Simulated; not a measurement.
# MoSe₂: electron bands, by element

A single layer of MoSe₂ with a hexagonal cell, 3.4 Å from its lowest to its highest nuclei, with a = 3.288 Å in the plane. Calculated with the PBE functional (a plane-wave cutoff of 1800 eV and 12 × 12 × 1 k-points). The size of the dots shows how much of each state lies on each element, as shares of the weight projected on atoms.

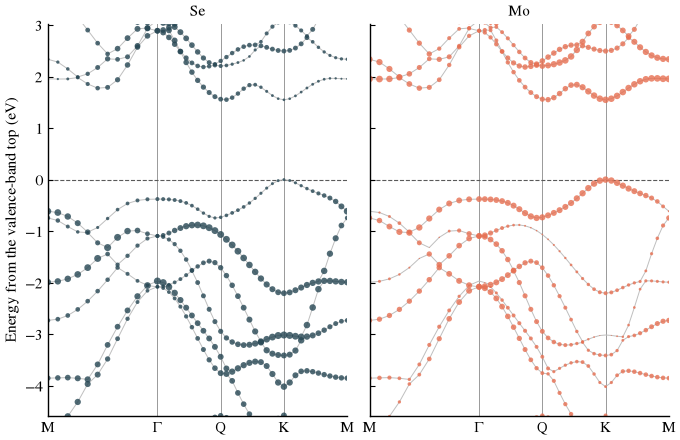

At the valence-band top, at K, 83 % of the weight lies on Mo and 17 % on Se. At the conduction-band bottom, at K, 86 % of the weight lies on Mo and 14 % on Se. Both band edges lie at K on this path. The smallest gap on the path, 1.55 eV, is a vertical one to within 0.01 eV. Another minimum, between Q and K (about 9 % of the way from Q), lies only 3 meV higher. Gaps from PBE tend to fall short of measured ones, often by a third or more. Spin–orbit coupling isn't included.

Cost of the run (SCF and bands, PBE, MoSe2, 3 atoms, k-mesh 12×12×1, cutoff 1800 eV): 63 s of wall time on 4 threads of Intel Xeon at 2.50GHz (Skylake/Cascade Lake), shared host.
